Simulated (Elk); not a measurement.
# Bands of SrMn2P2 in the lowest magnetic state tried

How do the spin channels of SrMn2P2 fill?

Calculated with Elk 11.2.3 (patched build); PBE; all-electron APW+lo, Dirac cores, scalar-relativistic bands.

### Step 1. Starting point

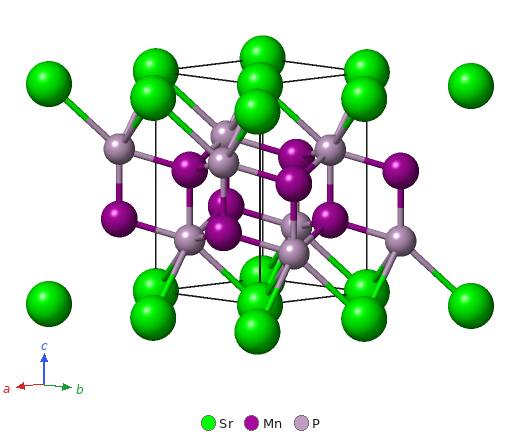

Start, viewed from a free direction; strontium green, manganese purple, phosphorus pink. 2×2×1 cells are drawn. Bonds to atoms that aren't drawn are left out. Some periodic images of atoms are drawn too.

The cell comes from a database of computed structures and need not be the stable phase.

### Step 2. Ground-state run

Bands and densities of states are read from a converged potential, so the magnetic state comes first.

This is the lowest of the starts that converged (antiferro +-).

Moments are seeded by fields in the spheres (the last three columns under atoms), set against the wanted direction and reduced each loop.

Contents of elk.in:

```
tasks
  0

xctype
  20

rgkmax
  7.0

nempty
  12

swidth
  0.002

reducebf
  0.5

epsengy
  1e-05

maxscl
  100

lmaxi
  3

spinpol
  .true.

sppath
  './'

avec
  7.27870795991 0.00000000000 0.00000000000
  -3.63935397995 6.30354600004 0.00000000000
  0.00000000000 0.00000000000 13.46571026337

atoms
  3
  'Sr.in'
  1
  0.0000000000 0.0000000000 0.0000000000   0.000000 0.000000 0.000000
  'Mn.in'
  2
  0.6666666700 0.3333333300 0.3877740000   0.000000 0.000000 -0.262500
  0.3333333300 0.6666666700 0.6122260000   0.000000 0.000000 0.262500
  'P.in'
  2
  0.6666666700 0.3333333300 0.7059410000   0.000000 0.000000 0.000000
  0.3333333300 0.6666666700 0.2940590000   0.000000 0.000000 0.000000

ngridk
  8 8 4
```

On the command line:

```
OMP_NUM_THREADS=2 elk
```

Numbers of over 12 decimals in the logs are rounded to 6 here.

The log of the run:

```text
Warning(gndstate): core states of species 3 leak from the muffin-tin :   0.8809574812E-03

--- INFO.OUT ---
┌─────────────────────────┐
│ Elk code version 11.2.3 │
└─────────────────────────┘

All units are atomic (Hartree, Bohr, etc.)

┌─────────────────────────────────────────────────┐
│ Ground-state run starting from atomic densities │
└─────────────────────────────────────────────────┘

Lattice vectors :
   7.278707960       0.000000000       0.000000000
  -3.639353980       6.303546000       0.000000000
   0.000000000       0.000000000       13.46571026

Species : 1 (Sr)
 parameters loaded from : Sr.in
 name : strontium
 nuclear charge    :   -38.00000000
 electronic charge :    38.00000000
 atomic mass :    159721.4892
 muffin-tin radius :    2.600000000
 number of radial points in muffin-tin :   1193
 inner part over the whole radius :   0.9909106339E-02
 number on inner part of muffin-tin    :    847
 approximate nuclear radius :   0.8067967193E-04
 number of mesh points to nuclear radius :    415
 atomic positions (lattice), magnetic fields (Cartesian) :
  1 :   0.00000000  0.00000000  0.00000000    0.00000000  0.00000000  0.00000000

Species : 2 (Mn)
 parameters loaded from : Mn.in
 name : manganese
 nuclear charge    :   -25.00000000
 electronic charge :    25.00000000
 atomic mass :    100145.9370
 muffin-tin radius :    2.209223289
 number of radial points in muffin-tin :    993
 inner part over the whole radius :   0.9885921301E-02
 number on inner part of muffin-tin    :    698
 approximate nuclear radius :   0.7074591925E-04
 number of mesh points to nuclear radius :    332
 atomic positions (lattice), magnetic fields (Cartesian) :
  1 :  -0.33333333  0.33333333  0.38777400    0.00000000  0.00000000 -0.26250000
  2 :   0.33333333 -0.33333333 -0.38777400    0.00000000  0.00000000  0.26250000

Species : 3 (P)
 parameters loaded from : P.in
 name : phosphorus
 nuclear charge    :   -15.00000000
 electronic charge :    15.00000000
 atomic mass :    56461.71230
 muffin-tin radius :    2.025121348
 number of radial points in muffin-tin :    793
 inner part over the whole radius :   0.9854957698E-02
 number on inner part of muffin-tin    :    552
 approximate nuclear radius :   0.6081821256E-04
 number of mesh points to nuclear radius :    250
 atomic positions (lattice), magnetic fields (Cartesian) :
  1 :  -0.33333333  0.33333333 -0.29405900    0.00000000  0.00000000  0.00000000
  2 :   0.33333333 -0.33333333  0.29405900    0.00000000  0.00000000  0.00000000

Total number of atoms per unit cell :    5
Total muffin-tin volume :    233.5312778
 ratio of muffin-tin to unit cell volume :   0.3779867435

Spin treatment :
 spin-polarised
 global magnetic field (Cartesian) :    0.000000000       0.000000000       0.000000000
 collinear magnetisation in z-direction

Number of Bravais lattice symmetries :   24
Number of crystal symmetries         :   12
Crystal has inversion symmetry
Real symmetric eigensolver will be used

k-point grid :      8     8     4
k-point offset :    0.000000000       0.000000000       0.000000000
k-point set is reduced with full crystal symmetry group
Total number of k-points :       35

Muffin-tin radius times maximum |G+k| :    7.000000000
 using average radius
Maximum |G+k| for APW functions       :    3.162072684
Maximum (1/2)|G+k|²                   :    4.999351829
Maximum |G| for potential and density :    12.00000000
Constant for pseudocharge density :    8
 order of it for each species :   15  15  15
 order of it for pair densities of each species (exact exchange by exxq0 0: 15) :   13  10   7
Radial integration step length :    1

G-vector grid sizes :     28    28    54
Number of G-vectors :    17979

Maximum angular momentum used for
 APW functions            :    8
 outer part of muffin-tin :    6
 inner part of muffin-tin :    3

Number of empty states         :     60
Total number of valence states :    172
Total number of core states    :     68

Third-order local-orbitals added for an l without core states : T
Total number of local-orbitals :     64

Exchange-correlation functional :     20     0     0
 Perdew-Burke-Ernzerhof, Phys. Rev. Lett. 77, 3865 (1996)
 gradient requirement :    1
 generalised gradient approximation (GGA)

Smearing type :    3
 Fermi-Dirac
Smearing width :   0.2000000000E-02
Effective electronic temperature (K) :    631.5500496

Mixing type :    3
 Broyden mixing, J. Phys. A: Math. Gen. 17, L317 (1984)

Kohn-Sham potential initialised from atomic data

┌──────────────────────────────┐
│ Self-consistent loop started │
└──────────────────────────────┘

┌─────────────────┐
│ Loop number : 1 │
└─────────────────┘

Energies :
 Fermi                       :     0.161685
 sum of occupied eigenvalues :     -3605.3816091985
 electron kinetic            :      6308.5785283096
 core electron kinetic       :      6006.1731423583
 Coulomb                     :     -12234.676080346
 Coulomb potential           :     -9566.5208144719
 nuclear-nuclear             :     -836.49162167541
 electron-nuclear            :     -13249.570949566
 Hartree                     :      1851.3864908959
 Madelung                    :     -7451.4156731100
 xc potential                :     -347.20718813420
 xc effective B-field        :    -0.228622
 external B-field            :      0.000000
 exchange                    :     -251.26927504640
 correlation                 :     -5.375927
 electron entropic           :    -0.15386424121864E-02
 total energy                :     -6182.7442923180
 (external B-field energy excluded from total)

Density of states at Fermi energy :    121.2319521
 (states/Hartree/unit cell)

Estimated indirect band gap :   0.2136255316E-02
 from k-point 10 to k-point 9
Estimated direct band gap   :   0.2018890052E-01
 at k-point 10

Charges :
 core                        :    68.00000000
 valence                     :    50.00000000
 interstitial                :    8.688788696
 muffin-tins (core leakage)
  species : 1 (Sr)
   atom 1                    :    35.90965642     (  0.2902403397E-04)
  species : 2 (Mn)
   atom 1                    :    23.66894971     ( -0.2199023044E-06)
   atom 2                    :    23.66894971     ( -0.2199023044E-06)
  species : 3 (P)
   atom 1                    :    13.03182773     (  0.8911063930E-03)
   atom 2                    :    13.03182773     (  0.8911063930E-03)
 total in muffin-tins        :    109.3112113
 total calculated charge     :    117.9979628
 total charge                :    118.0000000
 error                       :   0.2037246034E-02

Moments :
 interstitial                :  -0.5700989323E-16
 muffin-tins
  species : 1 (Sr)
   atom 1                    :  -0.1669311769E-21
  species : 2 (Mn)
   atom 1                    :    2.412791322
   atom 2                    :   -2.412791322
  species : 3 (P)
   atom 1                    :   0.1694128735E-01
   atom 2                    :  -0.1694128735E-01
 total in muffin-tins        :  -0.8916478667E-15
 total moment                :  -0.9486577599E-15

[... earlier loops left out ...]

┌──────────────────┐
│ Loop number : 24 │
└──────────────────┘

Energies :
 Fermi                       :     0.280478
 sum of occupied eigenvalues :     -3593.5629509735
 electron kinetic            :      6308.5041103644
 core electron kinetic       :      6005.4258607450
 Coulomb                     :     -12233.497723154
 Coulomb potential           :     -9569.0059610486
 nuclear-nuclear             :     -836.49162167541
 electron-nuclear            :     -13244.611221819
 Hartree                     :      1847.6051203407
 Madelung                    :     -7448.9947426296
 xc potential                :     -332.77853690931
 xc effective B-field        :    -0.282561
 external B-field            :      0.000000
 exchange                    :     -251.09659210101
 correlation                 :     -5.375312
 electron entropic           :    -0.14401453461515E-02
 total energy                :     -6181.4669569904
 (external B-field energy excluded from total)

Density of states at Fermi energy :    111.7748795
 (states/Hartree/unit cell)

Estimated indirect band gap :   0.5333009839E-03
 from k-point 7 to k-point 12
Estimated direct band gap   :   0.1353712675E-01
 at k-point 3

Charges :
 core                        :    68.00000000
 valence                     :    50.00000000
 interstitial                :    9.016483124
 muffin-tins (core leakage)
  species : 1 (Sr)
   atom 1                    :    36.04639618     (  0.2855512262E-04)
  species : 2 (Mn)
   atom 1                    :    23.51637785     ( -0.2199029421E-06)
   atom 2                    :    23.51637785     ( -0.2199029421E-06)
  species : 3 (P)
   atom 1                    :    12.95218249     (  0.8809574812E-03)
   atom 2                    :    12.95218249     (  0.8809574812E-03)
 total in muffin-tins        :    108.9835169
 total calculated charge     :    117.9979981
 total charge                :    118.0000000
 error                       :   0.2001874057E-02

Moments :
 interstitial                :   0.1284008834E-16
 muffin-tins
  species : 1 (Sr)
   atom 1                    :  -0.5381458251E-21
  species : 2 (Mn)
   atom 1                    :    2.675507312
   atom 2                    :   -2.675507312
  species : 3 (P)
   atom 1                    :   0.2691063014E-01
   atom 2                    :  -0.2691063014E-01
 total in muffin-tins        :  -0.4579669977E-15
 total moment                :  -0.4451269093E-15

┌──────────────────────────────┐
│ Self-consistent loop stopped │
└──────────────────────────────┘

Warning : core states of species 3 leak from the muffin-tin :   0.8809574812E-03

Wrote STATE.OUT
```

Elapsed: 8.2 min, on 2 threads of Arm Neoverse V1, shared host; peak memory 0.3 GiB.

Spin moment in the muffin-tin sphere by atom:

```csv
atom,spin moment in the muffin-tin sphere (μB)
Sr1,0.00
Mn2,2.68
Mn3,-2.68
P4,0.03
P5,-0.03
```

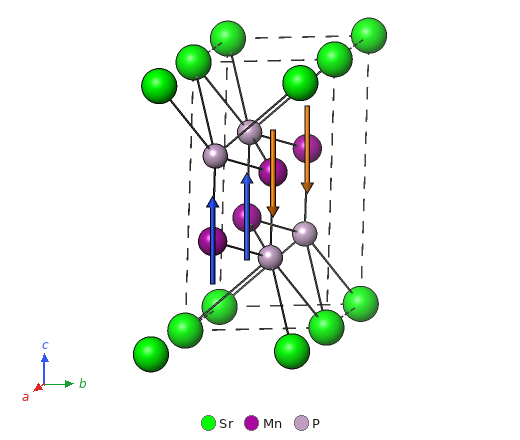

Spin moment in the muffin-tin sphere as arrows, the longest 2.68 μB. Up and down stand for the sign. Arrows give size and sign along the axis of quantisation, drawn up and down the page. The two directions have two colours. Bonds to atoms that aren't drawn are left out. 2×1×1 cells are drawn. Some periodic images of atoms are drawn too.

This step gave:

```
density of states at the Fermi level : 4.108 states/eV/cell
moment between the spheres           : 0 μB
magnetization                        : 0 μB
final state                          : antiferromagnetic
```

### Step 3. Bands and density of states

The potential is kept. Point names follow a standard table for this cell's lattice and can differ from other conventions. The density of states is interpolated from the levels on the mesh (so its value at the Fermi level can differ from the smeared one of the ground-state run), and the bands are solved anew along a path of special points.

Changes to elk.in since step 2:

```diff
@@ -1,3 +1,5 @@
 tasks
-  0
+  10
+  20
+  15
 
@@ -45,4 +47,4 @@
   2
-  0.6666666700 0.3333333300 0.3877740000   0.000000 0.000000 -0.262500
-  0.3333333300 0.6666666700 0.6122260000   0.000000 0.000000 0.262500
+  0.6666666700 0.3333333300 0.3877740000   0.000000 0.000000 -0.000262
+  0.3333333300 0.6666666700 0.6122260000   0.000000 0.000000 0.000262
   'P.in'
@@ -54 +56,15 @@
   8 8 4
+
+wplot
+  300 60 1
+  -0.35000 0.25000
+
+plot1d
+  7 84
+  0.00000000 0.00000000 0.00000000
+  0.50000000 0.00000000 0.00000000
+  0.33333333 0.33333333 0.00000000
+  0.00000000 0.00000000 0.00000000
+  0.00000000 0.00000000 0.50000000
+  0.50000000 0.00000000 0.50000000
+  0.33333333 0.33333333 0.50000000
```

On the command line:

```
OMP_NUM_THREADS=2 elk
```

The log of the run:

```text
┌─────────────────────────────────┐
│ Elk code version 11.2.3 started │
└─────────────────────────────────┘

Info(readinput): the functional depends on the density's gradient
 muffin-tin radial points multiplied by    2.00000
 (not where nrmtscf is given)

┌───────────────────┐
│ Current task : 10 │
└───────────────────┘
Info(checkmt): changed muffin-tin radius of species 2 (Mn) from   2.4000 to   2.2092
Info(checkmt): changed muffin-tin radius of species 3 (P) from   2.2000 to   2.0251

Info(writedos):
 Total density of states written to TDOS.OUT

 Partial density of states written to PDOS_Sss_Aaaaa.OUT
 for all species and atoms

 Spin-quantisation axis :    0.000000000       0.000000000       1.000000000

 Eigenvalues of a random matrix symmetrised with the site
 symmetries in the Yₗₘ basis written to ELMIREP.OUT for all
 species and atoms. Degenerate eigenvalues correspond to
 irreducible representations of each site symmetry group

 Interstitial density of states written to IDOS.OUT

 Fermi energy is at zero in plots

 DOS units are states/Hartree/unit cell

┌───────────────────┐
│ Current task : 20 │
└───────────────────┘

Info(bandstr):
 Band structure plot written to BAND.OUT

 Fermi energy is at zero in plot

 Vertex location lines written to BANDLINES.OUT

┌───────────────────┐
│ Current task : 15 │
└───────────────────┘

Info(writelsj):
 muffin-tin L, S and J expectation values written to LSJ.OUT

┌──────────────────┐
│ Elk code stopped │
└──────────────────┘
```

Run time: 2.8 min. Hardware: 2 threads; peak memory 0.42 GiB.

The electronic bands at the labelled points (eV, zero at the Fermi level; # counts the bands kept):

```
point  up #10  up #11  up #12  up #13  down #10  down #11  down #12  down #13
    Γ    0.35    0.35    1.46    1.70      0.35      0.35      1.46      1.70
    M   -0.97   -0.95   -0.23    0.63     -0.97     -0.95     -0.23      0.63
    K   -1.33   -1.00    0.08    0.33     -1.33     -1.00      0.08      0.33
    Γ    0.35    0.35    1.46    1.70      0.35      0.35      1.46      1.70
    A    0.25    0.25    0.83    1.70      0.25      0.25      0.83      1.70
    L   -1.14   -0.89    0.40    0.49     -1.14     -0.89      0.40      0.49
    H   -1.36   -1.08    0.00    0.69     -1.36     -1.08      0.00      0.69
```

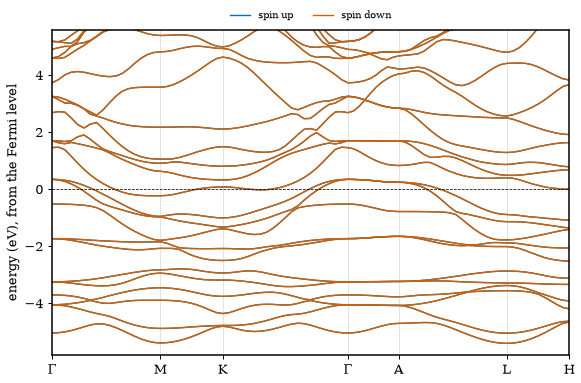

Electronic bands along the path; the two colours are the two spins.

The density of states has structure finer than the step of the table below, so its rows give means over 1 eV, whole bins alone (the curve runs from -9.52 to 6.75 eV). Peaks (eV: height): up -4.8: 4.29, -3.7: 4.55, -3.3: 5.20, -2.0: 5.53; down -4.8: 4.29, -3.7: 4.55, -3.3: 5.20, -2.0: 5.53; Sr1 p up -4.8: 0.0404, -3.7: 0.0554, -3.3: 0.0486, 4.3: 0.0377; Sr1 p down -4.8: 0.0404, -3.7: 0.0554, -3.3: 0.0486, 4.3: 0.0377; Mn2 d up -3.6: 1.41, -3.3: 1.24, -2.0: 2.80, -0.9: 1.56.

Table of density of states by energy, zero at the Fermi level; means over each step; 7 of 8 lines; values in states/eV/cell:

```csv
energy (eV),up,down,Sr1 p up,Sr1 p down,Mn2 d up,Mn2 d down,P4 p up
-6,0,0,0,0,0,0,0
-5,1.81,1.81,0.0139,0.0139,0.221,0.0621,0.173
-4,2.06,2.06,0.0177,0.0177,0.621,0.0941,0.208
-3,2.14,2.14,0.0180,0.0180,0.519,0.175,0.351
-2,2.40,2.40,0.0107,0.0107,1.30,0.258,0.122
-1,2.05,2.05,0.00978,0.00978,0.945,0.354,0.0297
0,1.42,1.42,0.00454,0.00454,0.260,0.644,0.00879
1,2.51,2.51,0.00877,0.00877,0.238,1.36,0.0376
2,1.37,1.37,0.00529,0.00529,0.157,0.643,0.0620
3,0.933,0.933,0.00564,0.00564,0.0630,0.266,0.0601
4,1.19,1.19,0.0189,0.0189,0.0792,0.185,0.0549
5,1.12,1.12,0.0105,0.0105,0.0469,0.0893,0.0266
6,2.09,2.09,0.0210,0.0210,0.0833,0.178,0.0467
```

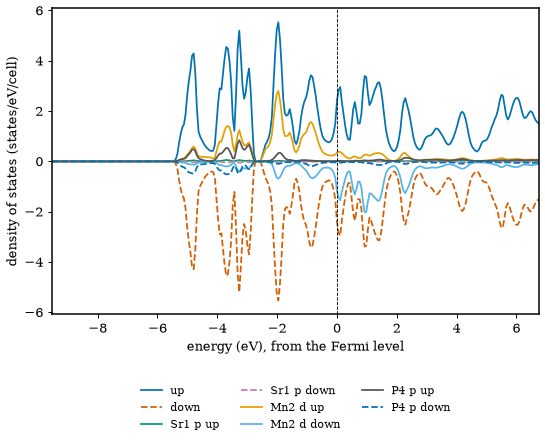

Density of states, plotted against energy. Down spins are drawn negative.

### Step 4. What came out

```yaml
state: antiferromagnetic
largest_moment: 2.68 μB
```

What this shows: Right at the Fermi level (the table gives means over its steps) the density of states is 2.4 states/eV a cell for spin up and 2.4 for spin down. Within the window shown, the centres of the Mn2 d states of the two spins lie 2.4 eV apart, a rough measure of the splitting of the spins. The state is the lowest of the starts that converged. These are Kohn–Sham levels without spin–orbit coupling.

[Logs and program files are shortened in this print: banners, set-up blocks, solver, clock and traceback lines can be left out without a mark of their own.]

[Logs are printed without paths, hosts, clocks, repeated set-up lines and the standing remarks that a program may print on its own settings, such as how far it seeks lower states.]

[Hosts, paths, dates, database ids (printed as entryN), source tags and the programs' standing remarks are cut or masked in the printed files.]

[Where a cell is said to come from a database of computed structures, the database is the Materials Project.]
